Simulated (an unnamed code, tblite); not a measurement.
**The cluster Ti3H2: which spin state is lowest**

Aim: set other spin states of the cluster Ti3H2 against its singlet, on many levels of theory.

Computed with the unnamed code, Gaussian basis. Level: as each input shows.

Levels to be run: triplet, relaxed (GFN1-xTB, PBE0-D4/def2-TZVP, PBE-D4/def2-TZVP, r2SCAN-D4/def2-TZVP, LC-ωPBE/def2-TZVP, B3LYP-D4/def2-TZVP, BLYP-D4/def2-TZVP, revPBE-D4/def2-TZVP, PBE-QIDH/def2-TZVP, HF/STO-3G, CCSD(T)/def2-TZVP, RPA/def2-TZVP); quintet, relaxed (GFN1-xTB, GFN2-xTB, PBE0-D4/def2-TZVP, PBE-D4/def2-TZVP, r2SCAN-D4/def2-TZVP, LC-ωPBE/def2-TZVP, B3LYP-D4/def2-TZVP, BLYP-D4/def2-TZVP, revPBE-D4/def2-TZVP, PBE-QIDH/def2-TZVP, HF/STO-3G, CCSD(T)/def2-TZVP, RPA/def2-TZVP); broken-symmetry singlet, at the geometry of the singlet (PBE0-D4/def2-TZVP, PBE-D4/def2-TZVP, r2SCAN-D4/def2-TZVP); the singlet's energies come from earlier runs.

1 further run of the same task is left out (it didn't finish). Runs told in other sessions of the task aren't counted.

### Step 1. The structure

The geometry is that of the singlet, from an earlier relaxation (PBE0-D4/def2-TZVP). At that level it is the lowest of the isomers that a small search found.

5 atoms, charge 0, spin multiplicity 1.

Atoms are counted from 1 here; the program's logs count them from 0.

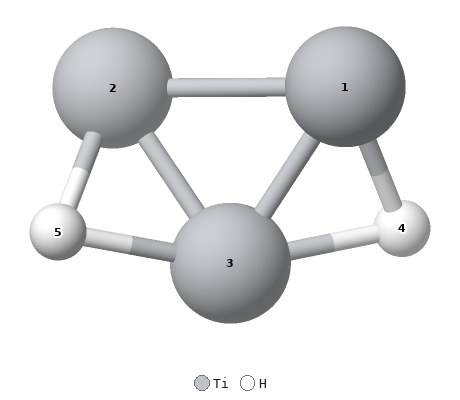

The structure; titanium light grey, hydrogen white; atoms are numbered from 1 in the order of the file.

Geometry (Å):

```xyz
5
H2Ti3
Ti    1.4606    0.3595    0.5688
Ti   -0.7211    1.4106   -0.2673
Ti   -0.3338   -0.8020   -0.1341
H     1.5128   -1.1188   -0.5533
H    -1.9185    0.1507    0.3858
```

No spin-orbit coupling is included.

### Step 2. Relaxing the triplet

in.yaml

```yaml
crystal:
  periodic: [false, false, false]
  atoms:
    - {symbol: Ti, position_ang: [1.460616, 0.359516, 0.568815]}
    - {symbol: Ti, position_ang: [-0.721066, 1.410621, -0.267315]}
    - {symbol: Ti, position_ang: [-0.333836, -0.801968, -0.134103]}
    - {symbol: H, position_ang: [1.512802, -1.118839, -0.553256]}
    - {symbol: H, position_ang: [-1.918515, 0.150661, 0.385848]}
basis:
  gaussian: {orbitals: def2-TZVP}
magnetization: {spin_polarized: true, initial_magnetization: 2}
hamiltonian: {xc: pbe0, dispersion: d4}
scf: {lower_state_search: "off"}
output: {orbitals: {seedname: orbitals}}
relax: {f_tol: 0.02, max_steps: 100}
```

On the command line:

```
$ dft run in.yaml --threads 4 --pin off --events-out ev --progress --plain --max-ram 3916MiB
```

Log (excerpt; [...] marks lines left out):

```text
Functional definition: PBE0
  name "PBE0"
  cite "Adamo & Barone, J. Chem. Phys. 110, 6158 (1999) doi:10.1063/1.478522"
  cite "Perdew, Burke & Ernzerhof, Phys. Rev. Lett. 77, 3865 (1996) doi:10.1103/PhysRevLett.77.3865"
  parent pbe
[...]
1384 factors; integrals over basis functions are off by at most 3.3e-4 eV
[...]
mean field -69355.43601895 eV, -2548.7652628934 hartree, gradient 8.2e-6 eV, S^2 3.405728; 0 other end points of the search recorded, 0 dependent functions left out
[...]
reference -69355.43605158 eV, -2548.7652640925 hartree; 35, 33 occupied and 112, 114 virtual orbitals, 1384 factors
[...]
Total energy: -69355.99030061 eV, -2548.7856323687 hartree
Atom 0 at     1.731019     0.570870     0.087182 Å, force    -0.003645     0.000510     0.000776 eV/Å
Atom 1 at    -0.783937     1.533733     0.253457 Å, force     0.004158     0.000854    -0.001083 eV/Å
Atom 2 at    -0.391262    -0.862024    -0.268813 Å, force     0.003198     0.001803    -0.001061 eV/Å
Atom 3 at     1.457276    -1.319779    -0.110517 Å, force    -0.005508     0.000884     0.000201 eV/Å
Atom 4 at    -2.013095     0.077191     0.038681 Å, force     0.001797    -0.004049     0.001166 eV/Å
Dipole moment:     0.222375     0.100786    -0.022380 e Å
Checks for a lower state left out: stability, starts, cluster_reference, orbital_swaps, neighbouring_geometries, increment
```

It took 1.8 min on 4 threads of Arm Neoverse V1, shared host; peak memory 0.58 GiB.

Relaxation path: (the energy doesn't fall at every step)

```
step  energy from step 1 (eV)  largest force component (eV/Å)
   1                   0.0000                          1.0600
   2                  -0.1804                          1.0700
   3                  -0.2967                          0.4503
   4                  -0.3516                          0.2760
   5                  -0.4005                          0.1397
   6                  -0.3956                          0.2061
   7                  -0.4128                          0.1475
   8                  -0.4169                          0.0689
   9                  -0.4181                          0.0181
  10                  -0.4182                          0.0055
```

The force was under the threshold of 0.02 eV/Å already at step 9, but the program went on to step 10.

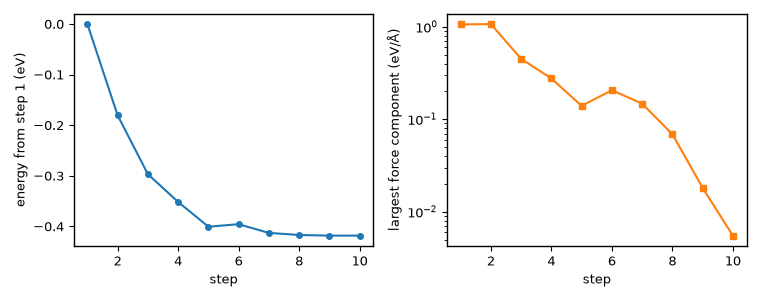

Energy and force, step by step.

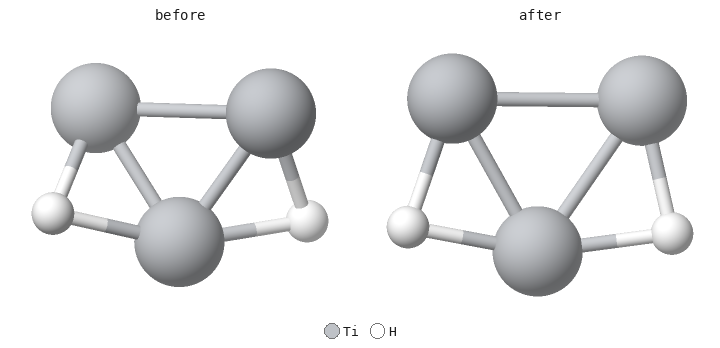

The geometry before (left) and after (right).

Close pairs (by a distance rule), those that changed most:

```
   bond  before (Å)  after (Å)  change (Å)
Ti1–Ti3       2.250      2.585      +0.335
Ti2–Ti3       2.250      2.483      +0.233
Ti1–Ti2       2.562      2.698      +0.136
 Ti1–H4       1.857      1.921      +0.064
 Ti2–H5       1.857      1.918      +0.061
 Ti3–H5       1.921      1.899      -0.021
 Ti3–H4       1.920      1.911      -0.009
```

### Step 3. Triplet, first pass, PBE0-D4/def2-SVP

start.molden holds the orbitals of an earlier run on this state, given as this run's starting guess.

in.yaml

```yaml
crystal:
  periodic: [false, false, false]
  atoms:
    - {symbol: Ti, position_ang: [1.731019, 0.570870, 0.087182]}
    - {symbol: Ti, position_ang: [-0.783937, 1.533733, 0.253457]}
    - {symbol: Ti, position_ang: [-0.391262, -0.862024, -0.268813]}
    - {symbol: H, position_ang: [1.457276, -1.319779, -0.110517]}
    - {symbol: H, position_ang: [-2.013095, 0.077191, 0.038681]}
basis:
  gaussian: {orbitals: def2-SVP, initial_orbitals: start.molden}
magnetization: {spin_polarized: true, initial_magnetization: 2}
hamiltonian: {xc: pbe0, dispersion: d4}
output: {orbitals: {seedname: orbitals}}
```

The command is unchanged.

Log (excerpt; [...] marks lines left out):

```text
Functional definition: PBE0
  name "PBE0"
  cite "Adamo & Barone, J. Chem. Phys. 110, 6158 (1999) doi:10.1063/1.478522"
  cite "Perdew, Burke & Ernzerhof, Phys. Rev. Lett. 77, 3865 (1996) doi:10.1103/PhysRevLett.77.3865"
  parent pbe
[...]
1152 factors; integrals over basis functions are off by at most 1.2e-3 eV
[...]
mean field -69346.54032854 eV, -2548.4383523007 hartree, gradient 4.2e-6 eV, S^2 4.259215; 15 other end points of the search recorded, 0 dependent functions left out
reference -69346.54036613 eV, -2548.4383536820 hartree; 35, 33 occupied and 68, 70 virtual orbitals, 1152 factors
Total energy: -69346.67436912 eV, -2548.4432782011 hartree
```

It took 2.2 min on 4 threads of Arm Neoverse V1, shared host; peak memory 0.55 GiB.

Report: HOMO -3.59 eV, LUMO -1.36 eV (over both spins); ⟨S²⟩ 4.259 (pure: 2.00); the next solution that the search met lies 0.020 eV higher. Doubts: spin contamination.

### Step 4. Triplet, GFN1-xTB

Tight binding, by tblite at 300 K electronic temperature and without a spin-polarisation term:

```python
tblite.interface.Calculator('GFN1-xTB', numbers, positions, charge=0, uhf=2).singlepoint()
```

Energy -132.6608 eV.

### Step 5. Triplet, PBE0-D4/def2-TZVP

Changes to in.yaml since step 3:

```diff
@@ -9,5 +9,6 @@
 basis:
-  gaussian: {orbitals: def2-SVP, initial_orbitals: start.molden}
+  gaussian: {orbitals: def2-TZVP, initial_orbitals: start.molden}
 magnetization: {spin_polarized: true, initial_magnetization: 2}
 hamiltonian: {xc: pbe0, dispersion: d4}
+scf: {omitted_lower_state_checks: [starts]}
 output: {orbitals: {seedname: orbitals}}
```

Same command.

Log (excerpt; [...] marks lines left out):

```text
Functional definition: PBE0
  name "PBE0"
  cite "Adamo & Barone, J. Chem. Phys. 110, 6158 (1999) doi:10.1063/1.478522"
  cite "Perdew, Burke & Ernzerhof, Phys. Rev. Lett. 77, 3865 (1996) doi:10.1103/PhysRevLett.77.3865"
  parent pbe
[...]
1302 factors; integrals over basis functions are off by at most 1.0e-3 eV
[...]
mean field -69355.85625325 eV, -2548.7807062193 hartree, gradient 7.6e-6 eV, S^2 4.259630; 0 other end points of the search recorded, 0 dependent functions left out
reference -69355.85628642 eV, -2548.7807074380 hartree; 35, 33 occupied and 112, 114 virtual orbitals, 1302 factors
Total energy: -69355.99028941 eV, -2548.7856319572 hartree
Checks for a lower state left out: starts
```

Run time: 19 s. Hardware: 4 threads of Arm Neoverse V1, shared host; peak memory 0.62 GiB.

From the report: HOMO -3.77 eV, LUMO -1.55 eV (over both spins); ⟨S²⟩ 4.260 (pure: 2.00). Doubts: spin contamination.

### Step 6. Triplet, PBE-D4/def2-TZVP

Changes to in.yaml since step 5:

```diff
@@ -11,3 +11,3 @@
 magnetization: {spin_polarized: true, initial_magnetization: 2}
-hamiltonian: {xc: pbe0, dispersion: d4}
+hamiltonian: {xc: pbe, dispersion: d4}
 scf: {omitted_lower_state_checks: [starts]}
```

Launched as before.

Log (excerpt; [...] marks lines left out):

```text
Functional definition: PBE
  name "PBE"
  cite "Perdew, Burke & Ernzerhof, Phys. Rev. Lett. 77, 3865 (1996) doi:10.1103/PhysRevLett.77.3865"
  parent pbe
[...]
1327 factors; their error is unknown
[...]
mean field -69355.31266695 eV, -2548.7607297910 hartree, gradient 9.3e-6 eV, S^2 3.320946; 0 other end points of the search recorded, 0 dependent functions left out
reference -69355.31270935 eV, -2548.7607313492 hartree; 35, 33 occupied and 112, 114 virtual orbitals, 1327 factors
Total energy: -69355.47064415 eV, -2548.7665353461 hartree
Checks for a lower state left out: starts
```

Run time: 16 s. Hardware: 4 threads of Arm Neoverse V1, shared host.

From the report: HOMO -3.14 eV, LUMO -2.57 eV (over both spins); ⟨S²⟩ 3.321 (pure: 2.00). Doubts: spin contamination.

### Step 7. Triplet, r2SCAN-D4/def2-TZVP

Changes to in.yaml since step 6:

```diff
@@ -11,3 +11,3 @@
 magnetization: {spin_polarized: true, initial_magnetization: 2}
-hamiltonian: {xc: pbe, dispersion: d4}
+hamiltonian: {xc: r2scan, dispersion: d4}
 scf: {omitted_lower_state_checks: [starts]}
```

Same command.

Log (excerpt; [...] marks lines left out):

```text
Functional definition: r2SCAN
  name "r2SCAN"
  cite "Furness, Kaplan, Ning, Perdew & Sun, J. Phys. Chem. Lett. 11, 8208 (2020) doi:10.1021/acs.jpclett.0c02405"
  cite "Furness, Kaplan, Ning, Perdew & Sun, J. Phys. Chem. Lett. 11, 9248 (2020) doi:10.1021/acs.jpclett.0c03077"
  parent r2scan
[...]
1327 factors; their error is unknown
[...]
mean field -69370.38783997 eV, -2549.3147321814 hartree, gradient 3.0e-6 eV, S^2 4.118267; 0 other end points of the search recorded, 0 dependent functions left out
reference -69370.38787209 eV, -2549.3147333615 hartree; 35, 33 occupied and 112, 114 virtual orbitals, 1327 factors
Total energy: -69370.41858945 eV, -2549.3158622038 hartree
Checks for a lower state left out: starts
```

Wall time 46 s (4 threads of Arm Neoverse V1, shared host).

Report: HOMO -3.24 eV, LUMO -2.26 eV (over both spins); ⟨S²⟩ 4.118 (pure: 2.00). Doubts: spin contamination.

### Step 8. Triplet, LC-ωPBE/def2-TZVP

Changes to in.yaml since step 7:

```diff
@@ -11,3 +11,3 @@
 magnetization: {spin_polarized: true, initial_magnetization: 2}
-hamiltonian: {xc: r2scan, dispersion: d4}
+hamiltonian: {xc: {name: LC-wPBE}}
 scf: {omitted_lower_state_checks: [starts]}
```

Same command.

Log (excerpt; [...] marks lines left out):

```text
Functional definition: LC-wPBE
  name "LC-wPBE"
  cite "Vydrov & Scuseria, J. Chem. Phys. 125, 234109 (2006) doi:10.1063/1.2409292"
  cite "Heyd & Scuseria, J. Chem. Phys. 120, 7274 (2004) doi:10.1063/1.1668634"
  cite "Ernzerhof & Perdew, J. Chem. Phys. 109, 3313 (1998) doi:10.1063/1.476928"
  cite "Perdew, Burke & Ernzerhof, Phys. Rev. Lett. 77, 3865 (1996) doi:10.1103/PhysRevLett.77.3865"
  parent pbe
[...]
1327 factors; their error is unknown
413 factors; integrals over basis functions are off by at most 2.1e-5 eV
[...]
mean field -69356.80624182 eV, -2548.8156176552 hartree, gradient 6.9e-6 eV, S^2 4.659085; 0 other end points of the search recorded, 0 dependent functions left out
reference -69356.80624183 eV, -2548.8156176555 hartree; 35, 33 occupied and 112, 114 virtual orbitals, 1327 factors
Total energy: -69356.80624183 eV, -2548.8156176555 hartree
Checks for a lower state left out: starts
```

Wall time 34 s (4 threads of Arm Neoverse V1, shared host); peak memory 0.61 GiB.

Report: HOMO -5.91 eV, LUMO 0.31 eV (over both spins); ⟨S²⟩ 4.659 (pure: 2.00). Doubts: spin contamination.

### Step 9. Triplet, B3LYP-D4/def2-TZVP

Changes to in.yaml since step 8:

```diff
@@ -11,3 +11,3 @@
 magnetization: {spin_polarized: true, initial_magnetization: 2}
-hamiltonian: {xc: {name: LC-wPBE}}
+hamiltonian: {xc: {name: B3LYP}, dispersion: d4}
 scf: {omitted_lower_state_checks: [starts]}
```

The command is unchanged.

Log (excerpt; [...] marks lines left out):

```text
Functional definition: B3LYP
  name "B3LYP"
  cite "Stephens, Devlin, Chabalowski & Frisch, J. Phys. Chem. 98, 11623 (1994) doi:10.1021/j100096a001"
  cite "Becke, Phys. Rev. A 38, 3098 (1988) doi:10.1103/PhysRevA.38.3098"
  cite "Lee, Yang & Parr, Phys. Rev. B 37, 785 (1988) doi:10.1103/PhysRevB.37.785"
  cite "Vosko, Wilk & Nusair, Can. J. Phys. 58, 1200 (1980) doi:10.1139/p80-159"
[...]
1302 factors; integrals over basis functions are off by at most 1.0e-3 eV
[...]
mean field -69373.73669195 eV, -2549.4378002217 hartree, gradient 9.9e-6 eV, S^2 4.075703; 0 other end points of the search recorded, 0 dependent functions left out
reference -69373.73690903 eV, -2549.4378081990 hartree; 35, 33 occupied and 112, 114 virtual orbitals, 1302 factors
Total energy: -69373.99910266 eV, -2549.4474436373 hartree
Checks for a lower state left out: starts
```

Run time: 18 s. Hardware: 4 threads of Arm Neoverse V1, shared host; peak memory 0.61 GiB.

HOMO -3.63 eV, LUMO -1.85 eV (over both spins); ⟨S²⟩ 4.076 (pure: 2.00). Doubts: spin contamination.

### Step 10. Triplet, BLYP-D4/def2-TZVP

Changes to in.yaml since step 9:

```diff
@@ -11,3 +11,3 @@
 magnetization: {spin_polarized: true, initial_magnetization: 2}
-hamiltonian: {xc: {name: B3LYP}, dispersion: d4}
+hamiltonian: {xc: {name: BLYP}, dispersion: d4}
 scf: {omitted_lower_state_checks: [starts]}
```

Launched as before.

Log (excerpt; [...] marks lines left out):

```text
Functional definition: BLYP
  name "BLYP"
  cite "Becke, Phys. Rev. A 38, 3098 (1988) doi:10.1103/PhysRevA.38.3098"
  cite "Lee, Yang & Parr, Phys. Rev. B 37, 785 (1988) doi:10.1103/PhysRevB.37.785"
[...]
1327 factors; their error is unknown
[...]
mean field -69375.51036574 eV, -2549.5029815309 hartree, gradient 2.8e-6 eV, S^2 3.161604; 0 other end points of the search recorded, 0 dependent functions left out
reference -69375.51065032 eV, -2549.5029919891 hartree; 35, 33 occupied and 112, 114 virtual orbitals, 1327 factors
Total energy: -69375.83784796 eV, -2549.5150162808 hartree
Checks for a lower state left out: starts
```

Wall time 17 s (4 threads of Arm Neoverse V1, shared host).

From the report: HOMO -2.98 eV, LUMO -2.46 eV (over both spins); ⟨S²⟩ 3.162 (pure: 2.00). Doubts: spin contamination.

### Step 11. Triplet, revPBE-D4/def2-TZVP

Changes to in.yaml since step 10:

```diff
@@ -11,3 +11,3 @@
 magnetization: {spin_polarized: true, initial_magnetization: 2}
-hamiltonian: {xc: {name: BLYP}, dispersion: d4}
+hamiltonian: {xc: {name: revPBE}, dispersion: d4}
 scf: {omitted_lower_state_checks: [starts]}
```

Launched as before.

Log (excerpt; [...] marks lines left out):

```text
Functional definition: revPBE
  name "revPBE"
  cite "Zhang & Yang, Phys. Rev. Lett. 80, 890 (1998) doi:10.1103/PhysRevLett.80.890"
  cite "Perdew, Burke & Ernzerhof, Phys. Rev. Lett. 77, 3865 (1996) doi:10.1103/PhysRevLett.77.3865"
[...]
1327 factors; their error is unknown
[...]
mean field -69365.51208246 eV, -2549.1355513975 hartree, gradient 5.3e-6 eV, S^2 3.437478; 0 other end points of the search recorded, 0 dependent functions left out
reference -69365.51213548 eV, -2549.1355533462 hartree; 35, 33 occupied and 112, 114 virtual orbitals, 1327 factors
Total energy: -69365.85903081 eV, -2549.1483015142 hartree
Checks for a lower state left out: starts
```

Wall time 15 s (4 threads of Arm Neoverse V1, shared host).

HOMO -3.09 eV, LUMO -2.47 eV (over both spins); ⟨S²⟩ 3.437 (pure: 2.00). Doubts: spin contamination.

### Step 12. Triplet, PBE-QIDH/def2-TZVP

Changes to in.yaml since step 11:

```diff
@@ -11,4 +11,3 @@
 magnetization: {spin_polarized: true, initial_magnetization: 2}
-hamiltonian: {xc: {name: revPBE}, dispersion: d4}
+hamiltonian: {xc: {name: PBE-QIDH}}
 scf: {omitted_lower_state_checks: [starts]}
-output: {orbitals: {seedname: orbitals}}
```

The command is unchanged.

Log (excerpt; [...] marks lines left out):

```text
Functional definition: PBE-QIDH
  name "PBE-QIDH"
  cite "Brémond, Sancho-García, Pérez-Jiménez & Adamo, J. Chem. Phys. 141, 031101 (2014) doi:10.1063/1.4890314"
  cite "Perdew, Burke & Ernzerhof, Phys. Rev. Lett. 77, 3865 (1996) doi:10.1103/PhysRevLett.77.3865"
[...]
1302 factors; integrals over basis functions are off by at most 1.0e-3 eV
[...]
mean field -69334.57655692 eV, -2547.9986918027 hartree, gradient 1.3e-7 eV, S^2 4.818799; 0 other end points of the search recorded, 0 dependent functions left out
15 core orbitals not correlated: weight in the atoms' cores, before any rotation towards them, 1.000 or more for the frozen orbitals, at most 0.000 for the correlated occupied ones
reference -69334.57657077 eV, -2547.9986923117 hartree; 20, 18 occupied and 112, 114 virtual orbitals, 1302 factors
second order -27.54269625 eV of doubles, -0.00000000 eV of singles
Total energy: -69343.75746952 eV, -2548.3360841177 hartree
Checks for a lower state left out: starts
```

Run time: 1.8 min. Hardware: 4 threads of Arm Neoverse V1, shared host; peak memory 0.68 GiB.

From the report: ⟨S²⟩ 4.819 (pure: 2.00). Doubts: spin contamination.

### Step 13. Triplet, HF/STO-3G

Changes to in.yaml since step 12:

```diff
@@ -9,5 +9,6 @@
 basis:
-  gaussian: {orbitals: def2-TZVP, initial_orbitals: start.molden}
+  gaussian: {orbitals: STO-3G}
 magnetization: {spin_polarized: true, initial_magnetization: 2}
-hamiltonian: {xc: {name: PBE-QIDH}}
+hamiltonian: {xc: hf}
 scf: {omitted_lower_state_checks: [starts]}
+output: {orbitals: {seedname: orbitals}}
```

Launched as before.

Log (excerpt; [...] marks lines left out):

```text
Functional definition: HF
  name "HF"
  cite "Fock, Z. Phys. 61, 126 (1930) doi:10.1007/BF01340294"
  parent pbe
[...]
753 factors; integrals over basis functions are off by at most 1.9e-4 eV
[...]
mean field -68575.02846417 eV, -2520.0858142346 hartree, gradient 9.3e-6 eV, S^2 3.612701; 0 other end points of the search recorded, 0 dependent functions left out
reference -68575.02846417 eV, -2520.0858142346 hartree; 35, 33 occupied and 21, 23 virtual orbitals, 753 factors
Total energy: -68575.02846417 eV, -2520.0858142346 hartree
Checks for a lower state left out: starts
```

Wall time 1.8 s (4 threads of Arm Neoverse V1, shared host).

HOMO -3.02 eV, LUMO 5.49 eV (over both spins); ⟨S²⟩ 3.613 (pure: 2.00). Doubts: spin contamination.

### Step 14. Triplet, CCSD(T)/def2-TZVP

Changes to in.yaml since step 13:

```diff
@@ -9,6 +9,6 @@
 basis:
-  gaussian: {orbitals: STO-3G}
+  gaussian: {orbitals: def2-TZVP, initial_orbitals: start.molden}
 magnetization: {spin_polarized: true, initial_magnetization: 2}
-hamiltonian: {xc: hf}
-scf: {omitted_lower_state_checks: [starts]}
+correlation: {method: ccsd_t}
+scf: {omitted_lower_state_checks: [starts, cluster_reference]}
 output: {orbitals: {seedname: orbitals}}
```

The command is unchanged.

Log (excerpt; [...] marks lines left out):

```text
Functional definition: HF
  name "HF"
  cite "Fock, Z. Phys. 61, 126 (1930) doi:10.1007/BF01340294"
  parent pbe
[...]
1302 factors; integrals over basis functions are off by at most 1.0e-3 eV
[...]
mean field -69288.45543165 eV, -2546.3037717113 hartree, gradient 4.5e-6 eV, S^2 5.309118; 0 other end points of the search recorded, 0 dependent functions left out
[...]
reference -69288.45543165 eV, -2546.3037717113 hartree; 20, 18 occupied and 112, 114 virtual orbitals, 1302 factors
second order -22.30767351 eV of doubles, -0.00000000 eV of singles
cycle   1  -23.37187998 eV  change    -1.1e0 eV  update   2.0e-1
[...]
cycle  49  -25.36179821 eV  change    1.4e-5 eV  update   3.1e-5
perturbative correction -1.48964424 eV, -0.0547434160 hartree
Total energy: -69315.30687410 eV, -2547.2905440208 hartree
Checks for a lower state left out: starts, cluster_reference
```

Run time: 5.3 min. Hardware: 4 threads of Arm Neoverse V1, shared host; peak memory 2.9 GiB.

Report: Hartree-Fock HOMO -5.11 eV, LUMO 0.50 eV (over both spins); ⟨S²⟩ 5.309 (pure: 2.00); T1 0.109. Doubts: large T1 diagnostic, spin contamination.

### Step 15. Triplet, RPA/def2-TZVP

Changes to in.yaml since step 14:

```diff
@@ -11,4 +11,4 @@
 magnetization: {spin_polarized: true, initial_magnetization: 2}
-correlation: {method: ccsd_t}
-scf: {omitted_lower_state_checks: [starts, cluster_reference]}
-output: {orbitals: {seedname: orbitals}}
+hamiltonian: {xc: pbe}
+correlation: {method: rpa}
+scf: {omitted_lower_state_checks: [starts]}
```

Launched as before.

Log (excerpt; [...] marks lines left out):

```text
Functional definition: PBE
  name "PBE"
  cite "Perdew, Burke & Ernzerhof, Phys. Rev. Lett. 77, 3865 (1996) doi:10.1103/PhysRevLett.77.3865"
  parent pbe
[...]
1302 factors; integrals over basis functions are off by at most 1.0e-3 eV
[...]
mean field -69355.31264827 eV, -2548.7607291047 hartree, gradient 2.2e-6 eV, S^2 3.320942; 0 other end points of the search recorded, 0 dependent functions left out
15 core orbitals not correlated: weight in the atoms' cores, before any rotation towards them, 1.000 or more for the frozen orbitals, at most 0.000 for the correlated occupied ones
reference -69277.07597553 eV, -2545.8855844121 hartree; 20, 18 occupied and 112, 114 virtual orbitals, 1302 factors
Total energy: -69327.20440391 eV, -2547.7277701768 hartree
Checks for a lower state left out: starts
```

Run time: 12 s. Hardware: 4 threads of Arm Neoverse V1, shared host.

Report: ⟨S²⟩ 3.321 (pure: 2.00). Doubts: spin contamination.

(Continued in part 2 of 3.)
